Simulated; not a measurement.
**Single-point calculation of LaAlNi4**

- system: LaAlNi4 (Cmmm, 6 atoms in the cell)
- method: DFT, PBEsol, paw_fr, spin-orbit coupling

The structure derives from a Materials Project entry. Figures and captions count atoms from 1; the log counts them from 0 in places.

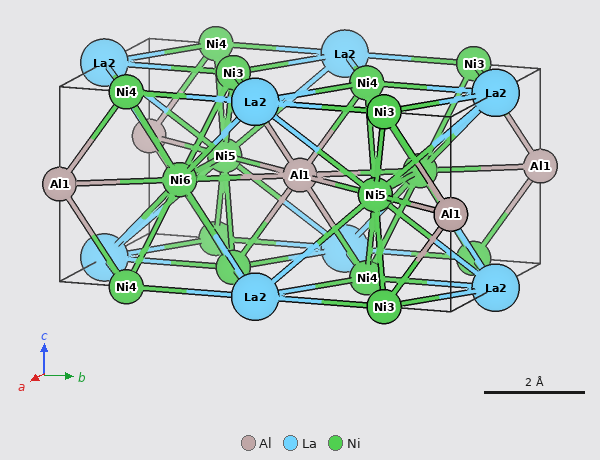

*The structure (ball-and-stick view of the cell 2 times as large as that of the calculation, set on its symmetry axes, seen slightly off an axis; atoms are numbered from 1 in the order of the input). An atom can appear more than once, as a periodic image.*

### Input file
```yaml
crystal:
  lattice:
    - [2.5470412004, -4.214675394, 0.0]
    - [2.5470412004, 4.214675394, 0.0]
    - [0.0, 0.0, 4.0093942004]
  atoms:
    - { symbol: Al, position: [0.0, 0.0, 0.5] }
    - { symbol: La, position: [0.5, 0.5, 0.0] }
    - { symbol: Ni, position: [0.1705615137, 0.8294384863, 0.0] }
    - { symbol: Ni, position: [0.8294384863, 0.1705615137, 0.0] }
    - { symbol: Ni, position: [0.0, 0.5, 0.5] }
    - { symbol: Ni, position: [0.5, 0.0, 0.5] }
basis:
  ecutwfc: 420
kpoints:
  mp_grid: { grid: [8, 8, 8] }
hamiltonian:
  xc: pbesol
  pseudopotentials: { kind: paw_fr }
scf:
  occupations: { method: gaussian, width: 0.05 }
output:
  forces: true
  eigenvalues: true
  stress: true
magnetization:
  noncollinear: true
  spin_orbit: true
```

Run as:
```bash
dft run input.yaml --threads 8 --pin off --max-ram 14336MiB --backend cpu --events-out ev --progress --plain --runs-dir out
```

### What the program printed
```
Engine: dft, x86_64-unknown-linux-gnu
Pseudopotentials: kind: paw_fr
Pseudopotential: Al, paw_fr, valence charge 3, recommended cutoff 420 eV (normal), Al.paw#standard-fr
Pseudopotential: La, paw_fr, valence charge 11, recommended cutoff 420 eV (normal), La.paw#standard-fr
Pseudopotential: Ni, paw_fr, valence charge 18, recommended cutoff 420 eV (normal), Ni.paw#standard-fr
Functional definition: PBEsol
  exchange = pbesol_x
  correlation = pbesol_c
non-collinear run that drives no moment, with spin-orbit: no starting moment large enough to seed its density (crystal.atoms[].spin), no starting occupations that ask for one, no magnetisation constraint and no magnetic field, so the semilocal B_xc is pinned to zero
Crystal: 6 atoms, lattice volume = 86.081 Å³
Basis set: ecut = 420 eV, 1695 PW (Γ), exchange–correlation on 72×72×54 points (8 copies of the dense FFT grid, shifted against one another)
Bands: 104, of which v1, the nominal top of the filled ones, is band 86 counted from 1 (85 counted from 0)
Symmetry: 8 space group operations + 8 with time reversal
Magnetic group: BNS 65.482 (UNI 580), of the structure as read, at distance tolerance 4.4e-5 Å
k-points: 105 of 512
Projection manifold: j_resolved (fully-relativistic pseudo-atomic orbitals)
Non-local potential: Al, projectors of the file, l = 0: 2, l = 1: 4, l = 2: 2
Non-local potential: La, projectors of the file, l = 0: 3, l = 1: 4, l = 2: 4, l = 3: 6
Non-local potential: Ni, projectors of the file, l = 0: 3, l = 1: 4, l = 2: 6, l = 3: 2
PAW form: soft (Blöchl's): semilocal exchange-correlation on the pseudo side does not see the compensation charge
PAW frozen core: Al, regenerated for the run's functional, and the local potential with it (the file was generated under x = pbe(κ = 0.804, μ = 0.2195149727645171), c = pbe(β = 0.06672455060314922))
PAW frozen core: La, regenerated for the run's functional, and the local potential with it (the file was generated under x = pbe(κ = 0.804, μ = 0.2195149727645171), c = pbe(β = 0.06672455060314922))
PAW frozen core: Ni, regenerated for the run's functional, and the local potential with it (the file was generated under x = pbe(κ = 0.804, μ = 0.2195149727645171), c = pbe(β = 0.06672455060314922))
PAW one-centre angular grid: Al, 110 points (default); XC on 64 Gauss nodes
PAW one-centre angular grid: La, 590 points (default); XC on 64 Gauss nodes
PAW one-centre angular grid: Ni, 590 points (default); XC on 64 Gauss nodes
Initial density: superposition of atomic densities (chi_scale 0.1, normalization cell, long waves kept (reshape's long-wave potential 0.00 eV rms))
Initial wavefunctions: pseudopotential atomic-orbital guess
Functional: x = pbesol(κ = 0.804, μ = 0.12345679012345678), c = pbesol(β = 0.046)
SCF iter   1: F=—  HF=-29915.259337 eV  |F-HF|=—  |Δ(HF+E_count)|=         —  Δρ=6.44e-2  dr2=3.02e0  dr2_m=0.00e0 (ungated)  ethr=3.10e-3  |M|=0.00e0 ∫|m|=0.00e0 μB  |m|>n=0.0e0 m-floor=0.0e0 τ_xc=0.0e0  β_m=0.30  ⟨swp⟩=5.2  Hψ=25038  notcnv=0  defer=8
preconditioner: auto → Kerker (q_TF=auto, 2.728 Å⁻¹)  [metal: Δε(μ)=0.003 eV  Ē_g=5.829 eV  σ=0.050 eV  W_gap=0.04  n_scr=26 (ndim 8)  ℏωp=28.9 eV  f_vac=0.000  D(μ)=3.78/eV (n_scr^D=26)]
spin=Noncollinear: Kerker preconditioning applied to the charge; magnetization (m_x, m_y, m_z) channels mix plain (no charge-response kernel on spin).
SCF iter   2: F=—  HF=-29915.177912 eV  |F-HF|=—  |Δ(HF+E_count)|=   8.14e-2  Δρ=6.72e-2  dr2=2.89e0  dr2_m=0.00e0 (ungated)  ethr=3.10e-3  |M|=0.00e0 ∫|m|=0.00e0 μB  |m|>n=0.0e0 m-floor=0.0e0 τ_xc=0.0e0  β_m=0.24  ⟨swp⟩=2.1  Hψ=8707  notcnv=0  defer=1158
SCF iter   3: F=—  HF=-29914.999503 eV  |F-HF|=—  |Δ(HF+E_count)|=   1.78e-1  Δρ=2.45e-2  dr2=6.32e-1  dr2_m=0.00e0 (ungated)  ethr=3.10e-3  |M|=0.00e0 ∫|m|=0.00e0 μB  |m|>n=0.0e0 m-floor=0.0e0 τ_xc=0.0e0  β_m=0.31  ⟨swp⟩=2.1  Hψ=6369  notcnv=0  defer=1158
SCF iter   4: F=—  HF=-29914.974004 eV  |F-HF|=—  |Δ(HF+E_count)|=   2.55e-2  Δρ=1.87e-2  dr2=3.79e-1  dr2_m=0.00e0 (ungated)  ethr=7.35e-4  |M|=0.00e0 ∫|m|=0.00e0 μB  |m|>n=0.0e0 m-floor=0.0e0 τ_xc=0.0e0  β_m=0.43  ⟨swp⟩=2.0  Hψ=6632  notcnv=0  defer=1160
SCF iter   5: F=—  HF=-29914.909570 eV  |F-HF|=—  |Δ(HF+E_count)|=   6.44e-2  Δρ=9.14e-3  dr2=1.08e-1  dr2_m=0.00e0 (ungated)  ethr=4.41e-4  |M|=0.00e0 ∫|m|=0.00e0 μB  |m|>n=0.0e0 m-floor=0.0e0 τ_xc=0.0e0  β_m=0.64  ⟨swp⟩=2.0  Hψ=7812  notcnv=0  defer=1160
SCF iter   6: F=—  HF=-29914.874911 eV  |F-HF|=—  |Δ(HF+E_count)|=   3.47e-2  Δρ=8.33e-3  dr2=4.18e-2  dr2_m=0.00e0 (ungated)  ethr=1.26e-4  |M|=0.00e0 ∫|m|=0.00e0 μB  |m|>n=0.0e0 m-floor=0.0e0 τ_xc=0.0e0  β_m=0.82  ⟨swp⟩=2.2  Hψ=9327  notcnv=0  defer=1156
SCF iter   7: F=—  HF=-29914.872079 eV  |F-HF|=—  |Δ(HF+E_count)|=   2.83e-3  Δρ=1.76e-3  dr2=2.04e-3  dr2_m=0.00e0 (ungated)  ethr=4.87e-5  |M|=0.00e0 ∫|m|=0.00e0 μB  |m|>n=0.0e0 m-floor=0.0e0 τ_xc=0.0e0  β_m=0.76  ⟨swp⟩=2.0  Hψ=7775  notcnv=0  defer=1160
SCF iter   8: F=—  HF=-29914.871760 eV  |F-HF|=—  |Δ(HF+E_count)|=   3.19e-4  Δρ=4.12e-4  dr2=1.11e-4  dr2_m=0.00e0 (ungated)  ethr=2.37e-6  |M|=0.00e0 ∫|m|=0.00e0 μB  |m|>n=0.0e0 m-floor=0.0e0 τ_xc=0.0e0  β_m=0.88  ⟨swp⟩=2.0  Hψ=7655  notcnv=0  defer=1160
SCF iter   9: F=—  HF=-29914.871752 eV  |F-HF|=—  |Δ(HF+E_count)|=   8.01e-6  Δρ=7.02e-5  dr2=5.08e-6  dr2_m=0.00e0 (ungated)  ethr=1.29e-7  |M|=0.00e0 ∫|m|=0.00e0 μB  |m|>n=0.0e0 m-floor=0.0e0 τ_xc=0.0e0  β_m=0.94  ⟨swp⟩=2.2  Hψ=8242  notcnv=0  defer=1160
SCF iter  10: F=—  HF=-29914.871759 eV  |F-HF|=—  |Δ(HF+E_count)|=   6.29e-6  Δρ=6.09e-5  dr2=2.75e-6  dr2_m=0.00e0 (ungated)  ethr=5.91e-9  |M|=0.00e0 ∫|m|=0.00e0 μB  |m|>n=0.0e0 m-floor=0.0e0 τ_xc=0.0e0  β_m=0.97  ⟨swp⟩=2.2  Hψ=8858  notcnv=0  defer=1158
SCF iter  11: F=—  HF=-29914.871759 eV  |F-HF|=—  |Δ(HF+E_count)|=   9.81e-8  Δρ=9.46e-5  dr2=6.18e-6  dr2_m=0.00e0 (ungated)  ethr=3.20e-9  |M|=0.00e0 ∫|m|=0.00e0 μB  |m|>n=0.0e0 m-floor=0.0e0 τ_xc=0.0e0  β_m=0.75  ⟨swp⟩=2.0  Hψ=7413  notcnv=0  defer=1158  recentre
SCF iter  12: F=—  HF=-29914.871758 eV  |F-HF|=—  |Δ(HF+E_count)|=   3.91e-7  Δρ=1.23e-5  dr2=1.44e-7  dr2_m=0.00e0 (ungated)  ethr=3.20e-9  |M|=0.00e0 ∫|m|=0.00e0 μB  |m|>n=0.0e0 m-floor=0.0e0 τ_xc=0.0e0  β_m=0.88  ⟨swp⟩=2.0  Hψ=6908  notcnv=0  defer=1158
SCF iter  13: F=-29914.871758 eV  HF=-29914.871758 eV  |F-HF|=3.26e-8  |Δ(HF+E_count)|=   2.55e-8  Δρ=7.71e-6  dr2=3.68e-8  dr2_m=0.00e0 (ungated)  ethr=1.16e-10  |M|=0.00e0 ∫|m|=0.00e0 μB  |m|>n=0.0e0 m-floor=0.0e0 τ_xc=0.0e0  ⟨swp⟩=10.8  Hψ=23005  notcnv=0
SCF 1 converged in 13 iterations: F = -29914.871758 eV  dr2 = 3.68e-8
  greatest PAW one-centre occupation: 1.001 electrons in one spin orbital (limit 2), on the Ni atom at site 3 (counted from 0), in its partial waves of l = 1
```

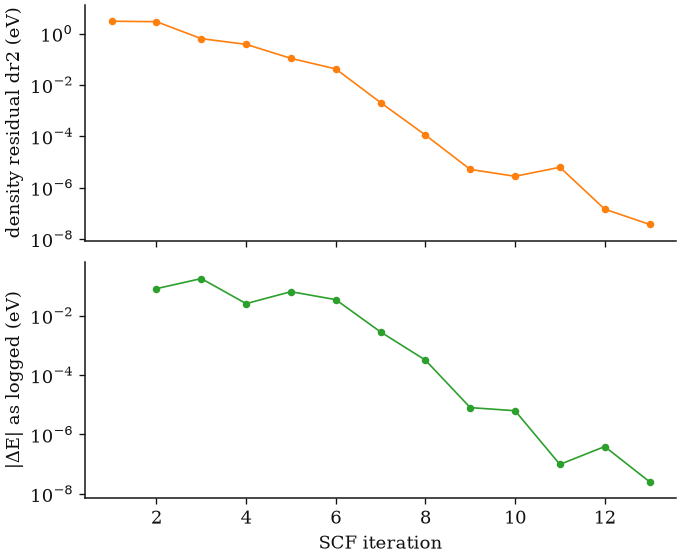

*Convergence of the self-consistent field: density residual dr2 and size of the energy change against the SCF iteration.*

The residual comes down, with one marked jump up, by a factor of about 2, at step 11.

```
SCF converged after 13 iterations
Magnetization: |M| = 0.0000 μB,  M = (+0.0000, +0.0000, +0.0000) μB
Absolute magnetization: 0.0000 μB (∫|m|)
  site 0: m = (+0.0000, +0.0000, +0.0000) μB, |m| = 0.0000 μB  (R = 1.02 Å)
  site 1: m = (+0.0000, +0.0000, +0.0000) μB, |m| = 0.0000 μB  (R = 1.15 Å)
  site 2: m = (+0.0000, +0.0000, +0.0000) μB, |m| = 0.0000 μB  (R = 1.02 Å)
  site 3: m = (+0.0000, +0.0000, +0.0000) μB, |m| = 0.0000 μB  (R = 1.02 Å)
  site 4: m = (+0.0000, +0.0000, +0.0000) μB, |m| = 0.0000 μB  (R = 1.02 Å)
  site 5: m = (+0.0000, +0.0000, +0.0000) μB, |m| = 0.0000 μB  (R = 1.02 Å)
Free energy (F): -29914.871758 eV
Harris-Foulkes:  -29914.871758 eV  (|F-HF|=3.26e-8)
Internal energy: -29914.868313 eV  (E = F + TS)
E sigma→0 (E₀):  -29914.870036 eV
Entropy (-TS):   -0.003445 eV (-0.574 meV/atom)
Fermi energy:    15.209170 eV
--- Per-component energies (eV) ---
  E_band       = -1291.635840
  E_kinetic    = 1360.044498
  E_local      = -18125.612303  (includes V_loc(G=0)·N_el)
  E_nonlocal   = 2658.258977
  E_hartree    = 7805.005847
  E_xc         = -518.862949
  E_vxc        = -617.868056  (∫ρ·V_xc dr)
  E_paw        = -12176.480952  (= ΣΔE_a)
  E_vpaw       = -2176.497456  (= ΣTr[D̂ρ^β])
  E_aug_tail   = 0.001852  (compensation charges beyond the density's cutoff)
  E_ewald      = -10918.206479
  E_core_change = 0.983196  (= ΣΔE_core)
  E_smearing   = -0.003445  (= −TS)
  E_closure    = 0.000000  (closes the sum)
  Σ components = -29914.871758   (vs F -29914.871758, Δ=0.00e0)
--- Forces (eV/Å), atoms counted from 1 ---
  atom   1  Al     0.00000000     0.00000000     0.00000000
  atom   2  La     0.00000000     0.00000000     0.00000000
  atom   3  Ni     0.00000000    -0.00107418     0.00000000
  atom   4  Ni     0.00000000     0.00107418     0.00000000
  atom   5  Ni     0.00000000     0.00000000     0.00000000
  atom   6  Ni     0.00000000     0.00000000     0.00000000
  max |Σ_I F_I| component: 4.73e-30 eV/Å
--- Stress (GPa, compression-positive) ---
       -0.027818       0.000000       0.000000
        0.000000      -0.032531       0.000000
        0.000000       0.000000       0.021371
  P = ⅓ Tr σ = -0.0130 GPa (-0.130 kbar)
--- Band table (eV; the first three rows and the last of 105) ---
  k-point 0: bands = ["-87.4746", "-87.4746", "-87.4627", "-87.4627", "-87.4260", "-87.4260", "-87.4245", "-87.4245", "-49.5183", "-49.5183", "-49.5159", "-49.5159", "-49.4760", "-49.4760", "-49.4455", "-49.4455", "-47.4011", "-47.4011", "-47.3524", "-47.3524", "-47.3274", "-47.3274", "-47.3057", "-47.3057", "-47.2539", "-47.2539", "-47.2266", "-47.2266", "-47.2246", "-47.2246", "-47.1998", "-47.1998", "-16.3697", "-16.3697", "-1.9425", "-1.9425", "0.2957", "0.2957", "0.5576", "0.5576", "6.7073", "6.7073", "11.1479", "11.1479", "11.6843", "11.6843", "11.8007", "11.8007", "11.8171", "11.8171", "12.1407", "12.1407", "12.2516", "12.2516", "12.3909", "12.3909", "12.7867", "12.7867", "12.9207", "12.9207", "12.9732", "12.9732", "13.0789", "13.0789", "13.3306", "13.3306", "13.6498", "13.6498", "13.9850", "13.9850", "14.0057", "14.0057", "14.1443", "14.1443", "14.2750", "14.2750", "14.4208", "14.4208", "14.4592", "14.4592", "15.1760", "15.1760", "15.2091", "15.2091", "15.2989", "15.2989", "15.5946", "15.5946", "15.9739", "15.9739", "16.0030", "16.0030", "16.6904", "16.6904", "17.3336", "17.3336", "18.3428", "18.3428", "18.3757", "18.3757", "18.5397", "18.5397", "18.7705", "18.7705"]
  k-point 1: bands = ["-87.4741", "-87.4741", "-87.4627", "-87.4627", "-87.4260", "-87.4260", "-87.4250", "-87.4250", "-49.5174", "-49.5174", "-49.5145", "-49.5145", "-49.4762", "-49.4762", "-49.4478", "-49.4478", "-47.3985", "-47.3985", "-47.3537", "-47.3537", "-47.3284", "-47.3284", "-47.3046", "-47.3046", "-47.2576", "-47.2576", "-47.2288", "-47.2288", "-47.2187", "-47.2187", "-47.2010", "-47.2010", "-16.3645", "-16.3645", "-1.9567", "-1.9567", "0.3050", "0.3050", "0.4863", "0.4863", "6.8902", "6.8902", "11.1138", "11.1138", "11.6796", "11.6796", "11.6987", "11.6987", "11.8487", "11.8487", "12.3242", "12.3242", "12.3856", "12.3856", "12.4183", "12.4183", "12.7580", "12.7580", "12.9952", "12.9952", "13.0148", "13.0148", "13.0998", "13.0998", "13.4302", "13.4302", "13.6093", "13.6093", "13.9314", "13.9314", "14.0216", "14.0216", "14.1328", "14.1328", "14.2754", "14.2754", "14.4131", "14.4131", "14.4355", "14.4355", "14.8222", "14.8222", "14.9057", "14.9057", "15.2852", "15.2852", "15.3316", "15.3316", "15.8434", "15.8434", "15.9487", "15.9487", "17.0348", "17.0348", "17.0669", "17.0669", "18.3238", "18.3238", "18.3476", "18.3476", "18.5203", "18.5203", "18.5808", "18.5808"]
  k-point 2: bands = ["-87.4729", "-87.4729", "-87.4627", "-87.4627", "-87.4263", "-87.4263", "-87.4260", "-87.4260", "-49.5174", "-49.5174", "-49.5082", "-49.5082", "-49.4766", "-49.4766", "-49.4543", "-49.4543", "-47.3925", "-47.3925", "-47.3550", "-47.3550", "-47.3299", "-47.3299", "-47.3048", "-47.3048", "-47.2642", "-47.2642", "-47.2301", "-47.2301", "-47.2105", "-47.2105", "-47.2040", "-47.2040", "-16.3517", "-16.3517", "-1.9946", "-1.9946", "0.3239", "0.3239", "0.3330", "0.3330", "7.3981", "7.3981", "10.9208", "10.9208", "11.6051", "11.6051", "11.6372", "11.6372", "11.9131", "11.9131", "12.4785", "12.4785", "12.5640", "12.5640", "12.6883", "12.6883", "12.7518", "12.7518", "13.0351", "13.0351", "13.2715", "13.2715", "13.2923", "13.2923", "13.5240", "13.5240", "13.5941", "13.5941", "13.7289", "13.7289", "13.8757", "13.8757", "14.0382", "14.0382", "14.1985", "14.1985", "14.2692", "14.2692", "14.3624", "14.3624", "14.4387", "14.4387", "14.4965", "14.4965", "15.1358", "15.1358", "15.2063", "15.2063", "15.5627", "15.5627", "15.7741", "15.7741", "16.5320", "16.5320", "17.6261", "17.6261", "18.2516", "18.2516", "18.2942", "18.2942", "18.4530", "18.4530", "18.5432", "18.5432"]
  k-point 104: bands = ["-87.4710", "-87.4710", "-87.4627", "-87.4627", "-87.4274", "-87.4274", "-87.4267", "-87.4267", "-49.5179", "-49.5179", "-49.4942", "-49.4942", "-49.4743", "-49.4743", "-49.4710", "-49.4710", "-47.3866", "-47.3866", "-47.3486", "-47.3486", "-47.3260", "-47.3260", "-47.3194", "-47.3194", "-47.2699", "-47.2699", "-47.2284", "-47.2284", "-47.2126", "-47.2126", "-47.1991", "-47.1991", "-16.3264", "-16.3264", "-2.0735", "-2.0735", "0.1425", "0.1425", "0.2905", "0.2905", "9.7407", "9.7407", "10.0436", "10.0436", "10.2589", "10.2589", "10.9249", "10.9249", "12.0693", "12.0693", "12.2965", "12.2965", "12.4015", "12.4015", "12.5466", "12.5466", "12.8598", "12.8598", "12.9861", "12.9861", "13.0117", "13.0117", "13.0985", "13.0985", "13.2259", "13.2259", "13.3870", "13.3870", "13.6667", "13.6667", "13.7050", "13.7050", "13.8975", "13.8975", "14.2000", "14.2000", "14.3644", "14.3644", "14.5411", "14.5411", "14.6173", "14.6173", "14.6489", "14.6489", "15.1514", "15.1514", "15.2929", "15.2929", "16.4799", "16.4799", "16.8646", "16.8646", "17.1013", "17.1013", "18.1467", "18.1467", "18.2810", "18.2810", "18.3650", "18.3650", "18.5560", "18.5560", "18.6324", "18.6324"]
```

### Summary

```json
{"quantity": "outcome", "value": "converged"}
{"quantity": "space group (tolerance 0.01 Å)", "value": "Cmmm (65)"}
{"quantity": "electrons treated", "value": "86"}
{"quantity": "free energy", "value": "−29914.8718 eV"}
{"quantity": "Fermi energy", "value": "15.209 eV"}
{"quantity": "gap on the k-point mesh", "value": "none (metallic)"}
{"quantity": "net moment of the cell", "value": "0.00 μB"}
{"quantity": "integrated absolute moment", "value": "0.00 μB"}
{"quantity": "pressure", "value": "−0.01 GPa"}
{"quantity": "largest force (length of the vector)", "value": "0.001 eV/Å"}
{"quantity": "hardware", "value": "8 threads of Intel Xeon (Sapphire Rapids), 32 GiB of memory available, shared host"}
{"quantity": "wall time", "value": "24 s (CPU time 3 min)"}
{"quantity": "peak memory", "value": "2.4 GiB"}
```

### Remarks

Settings chosen away from the usual ones: hamiltonian.pseudopotentials set to {"kind": "paw_fr"}; magnetization set to {"noncollinear": true, "spin_orbit": true}.
